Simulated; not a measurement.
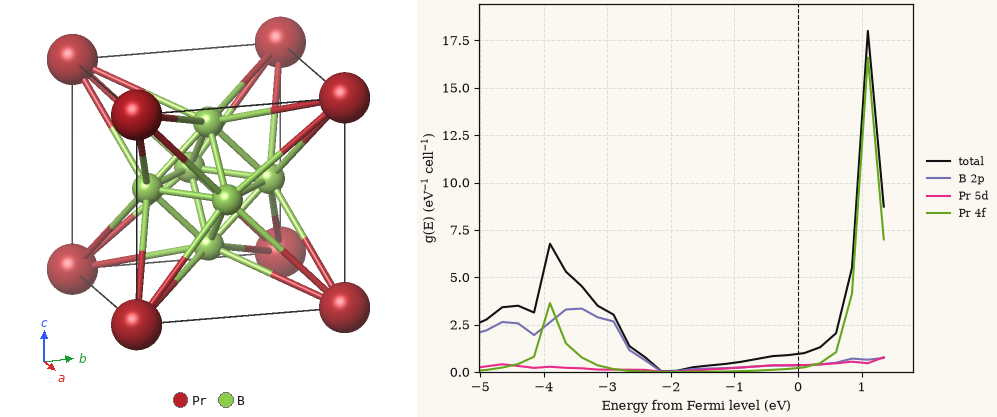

Density of states, beside the structure. Energies are counted from the Fermi level. The partial curves are projected on Löwdin-orthogonalised atomic shells.

The material is PrB6, space group Pm-3m (No. 221), 7 atoms in the cell.

Method: DFT with PBE, PAW plane waves, Ueff = 5.63 eV on Pr f, no spin polarisation, 6×6×6 k mesh, 420 eV cutoff, Fermi-Dirac smearing of 0.1 eV.

Q: What is the density of states at the Fermi level?

A: It is a metal. The density of states at the Fermi level is about 0.95 per eV and cell (mean within 0.25 eV), or 0.14 per atom.

Q: Where is the tallest peak in the window, and which states make it?

A: The tallest peak in the window is at 1.1 eV; by projected weight it is Pr 4f almost alone.

Q: Which states dominate at the Fermi level?

A: By projected weight, the states within 0.3 eV of the Fermi level are Pr 5d (40 %), B 2p (35 %) and Pr 4f (20 %).

The open f shell carries no moment in this run, so this isn't likely the ground state. This magnetic state lies 211 meV an atom above the lowest one found. The atoms aren't at rest in this cell (largest force 2.1 eV/Å), so the relaxed material can differ. Spin-orbit coupling is left out, which matters for Pr.

Run time: the run behind this (7 atoms in its input) took 1.7 min on one thread (processor not recorded). The program was a development build.
